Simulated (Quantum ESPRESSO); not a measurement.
# Atoms in CuS₂

CuS₂ in the cubic space group Pa3̄, a = 5.702 Å. The picture shows the structure after relaxing cell and atoms with PBEsol in Quantum ESPRESSO.

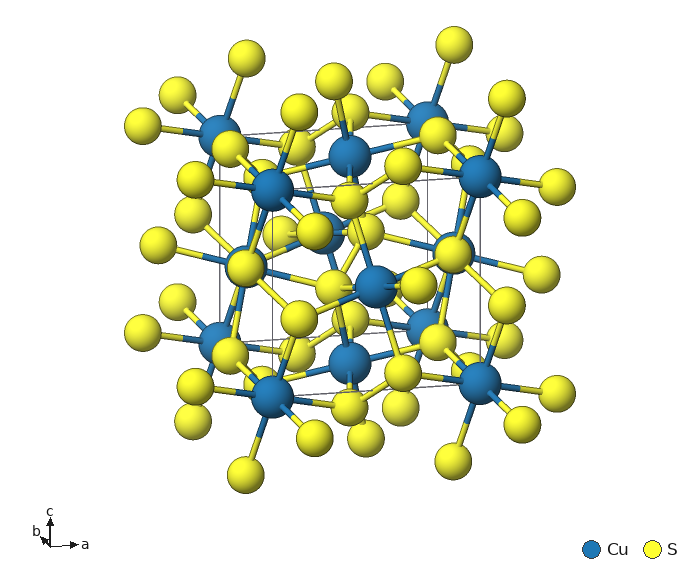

The frame is the conventional cell. Atoms beyond the cell are drawn where they complete the neighbours of those inside.

Each Cu has six S neighbours, 2.41 Å away, at the corners of an octahedron. The CuS₆ octahedra share corners with one another. Each S is bound to three Cu and one S. Taken together, the bonds run through the whole crystal in three dimensions.

With 4 formula units in a cell of 185.4 Å³ the density is 4.57 g/cm³.

Run time: 3.6 min on 8 MPI ranks of Arm Neoverse V2, shared host (Quantum ESPRESSO's pw.x, cell relaxation, PBEsol, CuS2, 12 atoms, k-mesh 4×4×4, cutoff 612.3 eV).

[This study's Quantum ESPRESSO runs used version 7.5.]
